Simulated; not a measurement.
# Neighbours in EuMn₂P₂, shell by shell

EuMn₂P₂ in the trigonal space group P3̄m1, with a = 3.700 Å and c = 6.647 Å. This is the relaxed structure, by PBEsol with D3(BJ) dispersion.

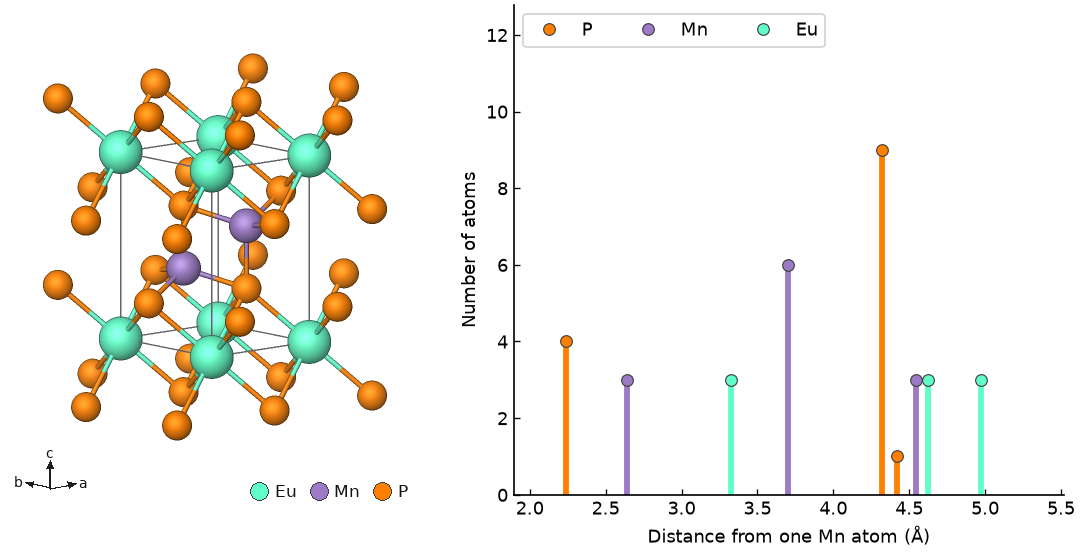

Counting outward from one Mn, the atoms come in shells: 4 P at 2.24 Å, 3 Mn at 2.64 Å, 3 Eu at 3.32 Å and 6 Mn at 3.70 Å. A pair distribution function has its peaks at these distances, each broadened by the atoms' motion. The nearest other Mn atoms lie 2.64 Å away, 1.18 times as far as the first shell.

| distance (Å) | element | atoms |
| --- | --- | --- |
| 2.238 | P | 4 |
| 2.640 | Mn | 3 |
| 3.325 | Eu | 3 |
| 3.700 | Mn | 6 |
| 4.322 | P | 9 |
| 4.417 | P | 1 |
| 4.545 | Mn | 3 |
| 4.623 | Eu | 3 |
| 4.974 | Eu | 3 |

Run time: 37 s on 8 threads of Arm Neoverse V1, shared host (cell relaxation, PBEsol+D3(BJ), spin-polarised, EuMn2P2, 5 atoms, k-mesh 9×9×4, cutoff 420 eV).
